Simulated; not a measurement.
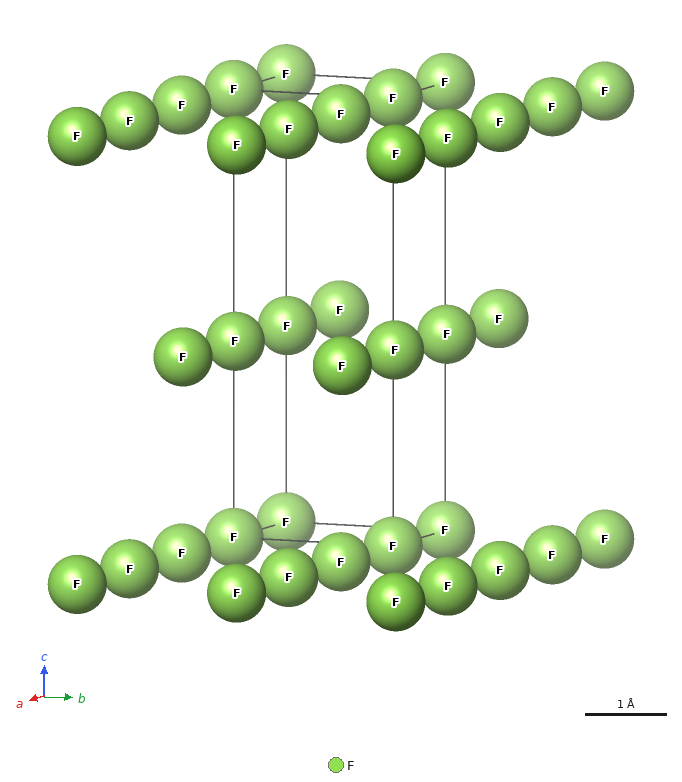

**Figure 1.** The input geometry (ball-and-stick view of the cell 2 times as large as that of the calculation, set on its symmetry axes, repeated 4 × 2 × 1, seen slightly off an axis).

## Geometry relaxation, with input and output: F (part 1 of 3)

- system: F (Immm, 1 atom in the cell)
- method: DFT PBE, scalar-relativistic, plane waves, PAW, no spin polarisation

The structure was made by swapping elements on the sites of another compound; it need not be a known phase. It belongs to a series of runs on one base structure; here: Br -> F on all its sites, cell and atoms relaxed.

**Input**
```yaml
crystal:
  lattice:
    - [-0.8293889262, 1.0781819336, 2.8130432833]
    - [0.8293889262, -1.0781819336, 2.8130432833]
    - [0.8293889262, 1.0781819336, -2.8130432833]
  atoms:
    - { symbol: F, position: [0.0, 0.0, 0.0] }
basis:
  ecutwfc: 420
kpoints:
  mp_grid: { grid: [14, 14, 14] }
hamiltonian:
  xc: pbe
scf:
  occupations: { method: gaussian, width: 0.1 }
output:
  forces: true
  stress: true
  eigenvalues: true
relax:
  adjacent_minimum: "off"
  f_tol: 0.05
  max_steps: 60
  cell: { stress_tol: 0.5 }
```

Run as:
```bash
dft run input.yaml --threads 1 --pin off --max-ram 1331MiB --backend cpu --events-out ev --progress --plain --runs-dir out
```

**What the program printed**
```
basis.fft_grid_basis auto: the FFT boxes are laid along the combinations [[1, 0, 1], [0, 1, 1], [0, 0, 1]] of the cell's own vectors, 2.156, 1.659 and 3.125 Å long. The dense box has 15×15×24 points. Along the cell's own vectors, as sized, it would have 24×24×24, 2.56 times as many. Of the 8 symmetry operations that the crystal satisfies within crystal.symmetry.tolerance (time reversal apart; of a slab, those that keep its plane) the dense box along the cell's own vectors carries 8, and the one as laid loses 6 of those. basis.fft_grid_basis: typed keeps the cell's own vectors: state it where this run's energies or levels are differenced outside the engine with another run's, or held beside a run that keeps those vectors.
Engine: dft, aarch64-unknown-linux-gnu
Pseudopotentials: kind: paw
Pseudopotential: F, paw, valence charge 7, recommended cutoff 420 eV (normal), F.paw
Functional definition: PBE
  parameter kappa = 0.804
  parameter beta = 0.06672455060314922
  exchange = pbe_x(kappa = kappa, mu = beta*pi^2/3)
  correlation = pbe_c(beta = beta)
Crystal: 1 atoms, lattice volume = 10.062 Å³
Basis set: ecut = 420 eV, 201 PW (Γ), FFT grids on a1+a3, a2+a3, a3, exchange–correlation on 30×30×48 points (8 copies of the dense FFT grid, shifted against one another)
Bands: 8, of which v1, the nominal top of the filled ones, is band 4 counted from 1 (3 counted from 0)
Symmetry: 8 space group operations
Space group: Immm (ITA 71), of the structure as read, at distance tolerance 2.2e-5 Å
k-points: 428 of 2744
Non-local potential: F, projectors of the file, l = 0: 2, l = 1: 2, l = 2: 1
PAW form: soft (Blöchl's): semilocal exchange-correlation on the pseudo side does not see the compensation charge
PAW one-centre angular grid: F, 110 points (default); XC on 64 Gauss nodes
Initial density: superposition of atomic densities (neutral atoms: chi_scale 0, normalization atom), corrected by the library's trained network
Initial wavefunctions: pseudopotential atomic-orbital guess
Functional: x = pbe(κ = 0.804, μ = 0.2195149727645171), c = pbe(β = 0.06672455060314922)
SCF iter   1: F=—  HF=-805.081088 eV  |F-HF|=—  |Δ(HF+E_count)|=         —  Δρ=5.05e-2  dr2=5.37e-2  ethr=1.77e-3  ⟨swp⟩=4.9  Hψ=24448  notcnv=0
preconditioner: auto → LDOS  [metal: Δε(μ)=0.088 eV  Ē_g=32.177 eV  σ=0.100 eV  W_gap=0.44  n_scr=2 (ndim 8)  ℏωp=31.0 eV  f_vac=0.175  D(μ)=0.62/eV (n_scr^D=6)  β→1.0]
SCF iter   2: F=—  HF=-805.058637 eV  |F-HF|=—  |Δ(HF+E_count)|=   2.25e-2  Δρ=9.71e-3  dr2=2.61e-3  ethr=7.67e-4  ⟨swp⟩=2.6  Hψ=9179  notcnv=0  defer=197
SCF iter   3: F=—  HF=-805.057799 eV  |F-HF|=—  |Δ(HF+E_count)|=   8.38e-4  Δρ=2.46e-3  dr2=1.19e-4  ethr=3.73e-5  ⟨swp⟩=2.0  Hψ=4343  notcnv=0  defer=197
SCF iter   4: F=—  HF=-805.057762 eV  |F-HF|=—  |Δ(HF+E_count)|=   3.74e-5  Δρ=3.21e-4  dr2=1.67e-6  ethr=1.70e-6  ⟨swp⟩=1.8  Hψ=4368  notcnv=0  defer=197
SCF iter   5: F=—  HF=-805.057753 eV  |F-HF|=—  |Δ(HF+E_count)|=   8.65e-6  Δρ=6.12e-5  dr2=7.49e-8  ethr=2.38e-8  ⟨swp⟩=2.2  Hψ=4250  notcnv=0  defer=197
SCF iter   6: F=-805.057753 eV  HF=-805.057753 eV  |F-HF|=1.10e-9  |Δ(HF+E_count)|=   2.43e-8  Δρ=1.07e-5  dr2=2.33e-9  ethr=1.07e-9  ⟨swp⟩=3.6  Hψ=12196  notcnv=0
SCF 1 converged in 6 iterations: F = -805.057753 eV  dr2 = 2.33e-9
  greatest PAW one-centre occupation: 0.950 electrons in one spin orbital (limit 2), on the F atom at site 0 (counted from 0), in its partial waves of l = 0
relax step   1: F+E_penalty+E_count = -805.05775289 eV  Δ(F+E_penalty+E_count) = +0.000e0 eV  max|allowed force component| = 0.000e0 eV/Å  Δτ_max = 0.0000 Å  P = +23.723 GPa  Ω = 10.062 Å³  (6 SCF iters, dr2 threshold 1.00e-7 eV, accepted)
Crystal: 1 atoms, lattice volume = 11.112 Å³
Basis set: ecut = 420 eV, 221 PW (Γ), FFT grids on a1+a3, a2+a3, a3, exchange–correlation on 30×30×48 points (8 copies of the dense FFT grid, shifted against one another)
Initial density: handed on by an earlier stage of this run
Initial wavefunctions: those handed on with the density
iter 1 solved again at ethr=1.52e-4 eV; its pass at ethr=3.10e-3 eV (dr2=1.06e-2 eV) is discarded
SCF iter   1: F=—  HF=-805.162052 eV  |F-HF|=—  |Δ(HF+E_count)|=         —  Δρ=1.68e-2  dr2=1.04e-2  ethr=1.52e-4  ⟨swp⟩=1.0  Hψ=33011  notcnv=0
preconditioner: auto → LDOS  [metal: Δε(μ)=0.044 eV  Ē_g=30.786 eV  σ=0.100 eV  W_gap=0.24  n_scr=2 (ndim 8)  ℏωp=29.5 eV  f_vac=0.215  D(μ)=0.71/eV (n_scr^D=6)  β→1.0]
SCF iter   2: F=—  HF=-805.158984 eV  |F-HF|=—  |Δ(HF+E_count)|=   3.07e-3  Δρ=7.71e-3  dr2=1.63e-3  ethr=1.49e-4  ⟨swp⟩=2.1  Hψ=6655  notcnv=0
SCF iter   3: F=—  HF=-805.158528 eV  |F-HF|=—  |Δ(HF+E_count)|=   4.56e-4  Δρ=8.38e-4  dr2=2.22e-5  ethr=2.33e-5  ⟨swp⟩=2.2  Hψ=4930  notcnv=0
SCF iter   4: F=—  HF=-805.158512 eV  |F-HF|=—  |Δ(HF+E_count)|=   1.54e-5  Δρ=1.05e-4  dr2=6.14e-7  ethr=3.17e-7  ⟨swp⟩=1.5  Hψ=4020  notcnv=0
SCF iter   5: F=-805.158512 eV  HF=-805.158512 eV  |F-HF|=1.99e-8  |Δ(HF+E_count)|=   6.38e-8  Δρ=2.78e-5  dr2=1.87e-8  ethr=1.43e-9  ⟨swp⟩=5.0  Hψ=17318  notcnv=0
SCF 2 converged in 5 iterations: F = -805.158512 eV  dr2 = 1.87e-8
  greatest PAW one-centre occupation: 0.948 electrons in one spin orbital (limit 2), on the F atom at site 0 (counted from 0), in its partial waves of l = 0
relax step   2: F+E_penalty+E_count = -805.15851237 eV  Δ(F+E_penalty+E_count) = -1.008e-1 eV  max|allowed force component| = 0.000e0 eV/Å  Δτ_max = 0.0000 Å  P = +7.390 GPa  Ω = 11.112 Å³  energy of the carried Pulay correction = -8.256e-3 eV  (5 SCF iters, dr2 threshold 1.00e-7 eV, accepted)
Crystal: 1 atoms, lattice volume = 11.492 Å³
iter 1 solved again at ethr=3.87e-5 eV; its pass at ethr=3.10e-3 eV (dr2=2.71e-3 eV) is discarded
SCF iter   1: F=—  HF=-805.175630 eV  |F-HF|=—  |Δ(HF+E_count)|=         —  Δρ=8.68e-3  dr2=2.55e-3  ethr=3.87e-5  ⟨swp⟩=1.0  Hψ=33697  notcnv=0
preconditioner: auto → LDOS  [metal: Δε(μ)=0.030 eV  Ē_g=30.449 eV  σ=0.100 eV  W_gap=0.17  n_scr=2 (ndim 8)  ℏωp=29.0 eV  f_vac=0.207  D(μ)=0.82/eV (n_scr^D=6)  β→1.0]
SCF iter   2: F=—  HF=-805.174954 eV  |F-HF|=—  |Δ(HF+E_count)|=   6.76e-4  Δρ=3.76e-3  dr2=4.01e-4  ethr=3.65e-5  ⟨swp⟩=2.2  Hψ=4990  notcnv=0
SCF iter   3: F=—  HF=-805.174870 eV  |F-HF|=—  |Δ(HF+E_count)|=   8.42e-5  Δρ=4.24e-4  dr2=5.19e-6  ethr=5.73e-6  ⟨swp⟩=2.2  Hψ=4943  notcnv=0
SCF iter   4: F=—  HF=-805.174878 eV  |F-HF|=—  |Δ(HF+E_count)|=   8.39e-6  Δρ=9.53e-5  dr2=3.79e-7  ethr=7.41e-8  ⟨swp⟩=1.3  Hψ=3654  notcnv=0
SCF iter   5: F=-805.174878 eV  HF=-805.174878 eV  |F-HF|=1.17e-8  |Δ(HF+E_count)|=   5.58e-8  Δρ=1.17e-5  dr2=4.83e-9  ethr=1.43e-9  ⟨swp⟩=5.0  Hψ=17260  notcnv=0
SCF 3 converged in 5 iterations: F = -805.174878 eV  dr2 = 4.83e-9
  greatest PAW one-centre occupation: 0.947 electrons in one spin orbital (limit 2), on the F atom at site 0 (counted from 0), in its partial waves of l = 0
relax step   3: F+E_penalty+E_count = -805.17487800 eV  Δ(F+E_penalty+E_count) = -1.637e-2 eV  max|allowed force component| = 0.000e0 eV/Å  Δτ_max = 0.0000 Å  P = +0.790 GPa  Ω = 11.492 Å³  energy of the carried Pulay correction = -1.056e-2 eV  (5 SCF iters, dr2 threshold 1.00e-7 eV, accepted)
Crystal: 1 atoms, lattice volume = 11.488 Å³
iter 1 solved again at ethr=1.70e-6 eV; its pass at ethr=3.10e-3 eV (dr2=1.19e-4 eV) is discarded
SCF iter   1: F=—  HF=-805.175706 eV  |F-HF|=—  |Δ(HF+E_count)|=         —  Δρ=2.20e-3  dr2=1.05e-4  ethr=1.70e-6  ⟨swp⟩=1.6  Hψ=31823  notcnv=0
preconditioner: auto → LDOS  [metal: Δε(μ)=0.045 eV  Ē_g=30.487 eV  σ=0.100 eV  W_gap=0.25  n_scr=2 (ndim 8)  ℏωp=29.0 eV  f_vac=0.202  D(μ)=0.86/eV (n_scr^D=6)  β→1.0]
SCF iter   2: F=—  HF=-805.175697 eV  |F-HF|=—  |Δ(HF+E_count)|=   9.16e-6  Δρ=8.56e-4  dr2=1.88e-5  ethr=1.50e-6  ⟨swp⟩=2.4  Hψ=4751  notcnv=0
SCF iter   3: F=—  HF=-805.175706 eV  |F-HF|=—  |Δ(HF+E_count)|=   9.51e-6  Δρ=9.57e-5  dr2=1.86e-7  ethr=2.69e-7  ⟨swp⟩=2.0  Hψ=4907  notcnv=0
SCF iter   4: F=-805.175706 eV  HF=-805.175706 eV  |F-HF|=7.81e-9  |Δ(HF+E_count)|=   1.46e-7  Δρ=1.77e-5  dr2=1.46e-8  ethr=1.43e-9  ⟨swp⟩=4.5  Hψ=16064  notcnv=0
SCF 4 converged in 4 iterations: F = -805.175706 eV  dr2 = 1.46e-8
relax step   4: F+E_penalty+E_count = -805.17570637 eV  Δ(F+E_penalty+E_count) = -8.284e-4 eV  max|allowed force component| = 0.000e0 eV/Å  Δτ_max = 0.0000 Å  P = +0.086 GPa  Ω = 11.488 Å³  energy of the carried Pulay correction = -1.033e-2 eV  (4 SCF iters, dr2 threshold 1.00e-7 eV, accepted)
Basis set: ecut = 420 eV, 221 PW (Γ), FFT grids on a1+a3, a2+a3, a3, exchange–correlation on 32×30×48 points (8 copies of the dense FFT grid, shifted against one another)
Initial wavefunctions: pseudopotential atomic-orbital guess (no wavefunctions were taken with the density)
iter 1 solved again at ethr=3.95e-6 eV; its pass at ethr=3.10e-3 eV (dr2=2.76e-4 eV) is discarded
SCF iter   1: F=—  HF=-805.206034 eV  |F-HF|=—  |Δ(HF+E_count)|=         —  Δρ=3.84e-3  dr2=2.54e-4  ethr=3.95e-6  ⟨swp⟩=1.8  Hψ=30902  notcnv=0
preconditioner: auto → LDOS  [metal: Δε(μ)=0.040 eV  Ē_g=30.498 eV  σ=0.100 eV  W_gap=0.22  n_scr=2 (ndim 8)  ℏωp=29.0 eV  f_vac=0.197  D(μ)=0.86/eV (n_scr^D=6)  β→1.0]
SCF iter   2: F=—  HF=-805.208208 eV  |F-HF|=—  |Δ(HF+E_count)|=   2.17e-3  Δρ=1.48e-3  dr2=9.17e-5  ethr=3.63e-6  ⟨swp⟩=2.0  Hψ=4914  notcnv=0
SCF iter   3: F=—  HF=-805.208159 eV  |F-HF|=—  |Δ(HF+E_count)|=   4.88e-5  Δρ=1.37e-4  dr2=3.20e-7  ethr=1.31e-6  ⟨swp⟩=2.4  Hψ=4750  notcnv=0
SCF iter   4: F=—  HF=-805.208161 eV  |F-HF|=—  |Δ(HF+E_count)|=   2.15e-6  Δρ=8.51e-6  dr2=4.73e-9  ethr=4.58e-9  ⟨swp⟩=2.5  Hψ=4949  notcnv=0
SCF iter   5: F=-805.208161 eV  HF=-805.208161 eV  |F-HF|=6.25e-11  |Δ(HF+E_count)|=   1.17e-8  Δρ=4.35e-6  dr2=4.04e-10  ethr=1.43e-11  ⟨swp⟩=5.0  Hψ=15800  notcnv=0
SCF 5 converged in 5 iterations: F = -805.208161 eV  dr2 = 4.04e-10
relax step   5: F+E_penalty+E_count = -805.20816140 eV  Δ(F+E_penalty+E_count) = -3.246e-2 eV  max|allowed force component| = 0.000e0 eV/Å  Δτ_max = 0.0000 Å  P = +4.589 GPa  Ω = 11.488 Å³  stress off target by 7.37e0 GPa  SCF on the basis re-selected at this cell (its energy is not comparable with the rows above)  (5 SCF iters)
basis re-selected at this cell: Δ(F+E_penalty+E_count) = -3.246e-2 eV, ΔP = +4.503 GPa vs the last step (what re-selecting the basis moved, of the pressure what is left beyond the Pulay correction that the steps carried, after the strain that the cell walked since its last selection, with what the two solves' SCF thresholds leave and, on support functions, any second-order correction that the steps lacked; it is no measure of the basis error at this ecutwfc). The dense FFT grid was sized anew with the basis: this SCF ran on 16×15×24 points, the steps before it on 15×15×24, so part of this shift can come from that change (see relax.cell in the input reference). This SCF's stress stands 7.37e0 GPa from its target on what of the cell is left free (relax.cell.stress_tol is 5.00e-1 GPa) and its largest allowed force component is 0.00e0 eV/Å (relax.f_tol is 5.00e-2 eV/Å): not within both, so this SCF does not close the relaxation
Crystal: 1 atoms, lattice volume = 12.505 Å³
Basis set: ecut = 420 eV, 227 PW (Γ), FFT grids on a1+a3, a2+a3, a3, exchange–correlation on 32×30×48 points (8 copies of the dense FFT grid, shifted against one another)
iter 1 solved again at ethr=4.59e-5 eV; its pass at ethr=3.10e-3 eV (dr2=3.21e-3 eV) is discarded
SCF iter   1: F=—  HF=-805.213315 eV  |F-HF|=—  |Δ(HF+E_count)|=         —  Δρ=1.04e-2  dr2=3.38e-3  ethr=4.59e-5  ⟨swp⟩=1.0  Hψ=33400  notcnv=0
preconditioner: auto → LDOS  [metal: Δε(μ)=0.045 eV  Ē_g=29.593 eV  σ=0.100 eV  W_gap=0.24  n_scr=2 (ndim 8)  ℏωp=27.8 eV  f_vac=0.244  D(μ)=1.06/eV (n_scr^D=10)  β→1.0]
SCF iter   2: F=—  HF=-805.212877 eV  |F-HF|=—  |Δ(HF+E_count)|=   4.38e-4  Δρ=5.32e-3  dr2=6.95e-4  ethr=4.59e-5  ⟨swp⟩=2.0  Hψ=4701  notcnv=0
SCF iter   3: F=—  HF=-805.212660 eV  |F-HF|=—  |Δ(HF+E_count)|=   2.17e-4  Δρ=3.68e-4  dr2=6.00e-6  ethr=9.93e-6  ⟨swp⟩=1.6  Hψ=4091  notcnv=0
SCF iter   4: F=—  HF=-805.212654 eV  |F-HF|=—  |Δ(HF+E_count)|=   5.85e-6  Δρ=4.64e-5  dr2=1.51e-7  ethr=8.58e-8  ⟨swp⟩=2.0  Hψ=4773  notcnv=0
SCF iter   5: F=-805.212654 eV  HF=-805.212654 eV  |F-HF|=6.64e-9  |Δ(HF+E_count)|=   1.33e-7  Δρ=1.41e-5  dr2=9.58e-9  ethr=1.43e-9  ⟨swp⟩=5.0  Hψ=16720  notcnv=0
SCF 6 converged in 5 iterations: F = -805.212654 eV  dr2 = 9.58e-9
relax step   6: F+E_penalty+E_count = -805.21265396 eV  Δ(F+E_penalty+E_count) = -4.493e-3 eV  max|allowed force component| = 0.000e0 eV/Å  Δτ_max = 0.0000 Å  P = +1.895 GPa  Ω = 12.505 Å³  energy of the carried Pulay correction = -1.249e-2 eV  (5 SCF iters, dr2 threshold 1.00e-7 eV, accepted)
Crystal: 1 atoms, lattice volume = 12.756 Å³
Basis set: ecut = 420 eV, 239 PW (Γ), FFT grids on a1+a3, a2+a3, a3, exchange–correlation on 32×30×48 points (8 copies of the dense FFT grid, shifted against one another)
iter 1 solved again at ethr=1.11e-5 eV; its pass at ethr=3.10e-3 eV (dr2=7.79e-4 eV) is discarded
SCF iter   1: F=—  HF=-805.212542 eV  |F-HF|=—  |Δ(HF+E_count)|=         —  Δρ=5.39e-3  dr2=7.31e-4  ethr=1.11e-5  ⟨swp⟩=1.0  Hψ=33754  notcnv=0
preconditioner: auto → LDOS  [metal: Δε(μ)=0.035 eV  Ē_g=29.298 eV  σ=0.100 eV  W_gap=0.19  n_scr=2 (ndim 8)  ℏωp=27.5 eV  f_vac=0.244  D(μ)=1.27/eV (n_scr^D=14)  β→1.0]
SCF iter   2: F=—  HF=-805.212454 eV  |F-HF|=—  |Δ(HF+E_count)|=   8.83e-5  Δρ=3.33e-3  dr2=2.68e-4  ethr=1.04e-5  ⟨swp⟩=2.3  Hψ=4946  notcnv=0
SCF iter   3: F=—  HF=-805.212391 eV  |F-HF|=—  |Δ(HF+E_count)|=   6.32e-5  Δρ=3.62e-4  dr2=3.40e-6  ethr=3.82e-6  ⟨swp⟩=1.0  Hψ=3424  notcnv=0
SCF iter   4: F=—  HF=-805.212402 eV  |F-HF|=—  |Δ(HF+E_count)|=   1.12e-5  Δρ=5.36e-5  dr2=2.34e-7  ethr=4.86e-8  ⟨swp⟩=1.0  Hψ=3453  notcnv=0
SCF iter   5: F=-805.212402 eV  HF=-805.212402 eV  |F-HF|=4.79e-9  |Δ(HF+E_count)|=   6.41e-8  Δρ=1.09e-5  dr2=5.18e-9  ethr=1.43e-9  ⟨swp⟩=5.0  Hψ=16957  notcnv=0
SCF 7 converged in 5 iterations: F = -805.212402 eV  dr2 = 5.18e-9
relax step   7: F+E_penalty+E_count = -805.21240213 eV  Δ(F+E_penalty+E_count) = +2.518e-4 eV  max|allowed force component| = 0.000e0 eV/Å  Δτ_max = 0.0000 Å  P = +0.051 GPa  Ω = 12.756 Å³  energy of the carried Pulay correction = -1.642e-2 eV  (5 SCF iters, dr2 threshold 1.00e-7 eV, accepted)
Basis set: ecut = 420 eV, 239 PW (Γ), FFT grids on a1+a3, a2+a3, a3, exchange–correlation on 36×30×48 points (8 copies of the dense FFT grid, shifted against one another)
iter 1 solved again at ethr=1.95e-6 eV; its pass at ethr=3.10e-3 eV (dr2=1.37e-4 eV) is discarded
SCF iter   1: F=—  HF=-805.234229 eV  |F-HF|=—  |Δ(HF+E_count)|=         —  Δρ=2.64e-3  dr2=1.36e-4  ethr=1.95e-6  ⟨swp⟩=2.3  Hψ=31373  notcnv=0
preconditioner: auto → LDOS  [metal: Δε(μ)=0.001 eV  Ē_g=29.339 eV  σ=0.100 eV  W_gap=0.00  n_scr=2 (ndim 8)  ℏωp=27.5 eV  f_vac=0.243  D(μ)=1.23/eV (n_scr^D=14)  β→1.0]
SCF iter   2: F=—  HF=-805.234885 eV  |F-HF|=—  |Δ(HF+E_count)|=   6.56e-4  Δρ=9.24e-4  dr2=4.03e-5  ethr=1.94e-6  ⟨swp⟩=2.0  Hψ=4919  notcnv=0
SCF iter   3: F=—  HF=-805.234871 eV  |F-HF|=—  |Δ(HF+E_count)|=   1.39e-5  Δρ=1.08e-4  dr2=3.92e-7  ethr=5.75e-7  ⟨swp⟩=2.4  Hψ=4788  notcnv=0
SCF iter   4: F=—  HF=-805.234871 eV  |F-HF|=—  |Δ(HF+E_count)|=   6.53e-7  Δρ=5.09e-5  dr2=7.29e-8  ethr=5.60e-9  ⟨swp⟩=1.5  Hψ=3904  notcnv=0
SCF iter   5: F=—  HF=-805.234871 eV  |F-HF|=—  |Δ(HF+E_count)|=   1.04e-8  Δρ=1.11e-5  dr2=4.35e-9  ethr=1.04e-9  ⟨swp⟩=1.0  Hψ=3424  notcnv=0
SCF iter   6: F=-805.234871 eV  HF=-805.234871 eV  |F-HF|=6.46e-11  |Δ(HF+E_count)|=   5.18e-9  Δρ=1.49e-6  dr2=8.95e-11  ethr=1.43e-11  ⟨swp⟩=3.8  Hψ=8632  notcnv=0
SCF 8 converged in 6 iterations: F = -805.234871 eV  dr2 = 8.95e-11
  greatest PAW one-centre occupation: 0.946 electrons in one spin orbital (limit 2), on the F atom at site 0 (counted from 0), in its partial waves of l = 0
relax step   8: F+E_penalty+E_count = -805.23487146 eV  Δ(F+E_penalty+E_count) = -2.247e-2 eV  max|allowed force component| = 0.000e0 eV/Å  Δτ_max = 0.0000 Å  P = +1.218 GPa  Ω = 12.756 Å³  stress off target by 2.41e0 GPa  SCF on the basis re-selected at this cell (its energy is not comparable with the rows above)  (6 SCF iters)
basis re-selected at this cell: Δ(F+E_penalty+E_count) = -2.247e-2 eV, ΔP = +1.167 GPa vs the last step (what re-selecting the basis moved, of the pressure what is left beyond the Pulay correction that the steps carried, after the strain that the cell walked since its last selection, with what the two solves' SCF thresholds leave and, on support functions, any second-order correction that the steps lacked; it is no measure of the basis error at this ecutwfc). The dense FFT grid was sized anew with the basis: this SCF ran on 18×15×24 points, the steps before it on 16×15×24, so part of this shift can come from that change (see relax.cell in the input reference). This SCF's stress stands 2.41e0 GPa from its target on what of the cell is left free (relax.cell.stress_tol is 5.00e-1 GPa) and its largest allowed force component is 0.00e0 eV/Å (relax.f_tol is 5.00e-2 eV/Å): not within both, so this SCF does not close the relaxation
Crystal: 1 atoms, lattice volume = 13.472 Å³
Basis set: ecut = 420 eV, 261 PW (Γ), FFT grids on a1+a3, a2+a3, a3, exchange–correlation on 36×30×48 points (8 copies of the dense FFT grid, shifted against one another)
iter 1 solved again at ethr=4.43e-5 eV; its pass at ethr=3.10e-3 eV (dr2=3.10e-3 eV) is discarded
```

Timing: the PBE cell relaxation behind this took 63 s on one thread (processor not recorded). The program was a development build.
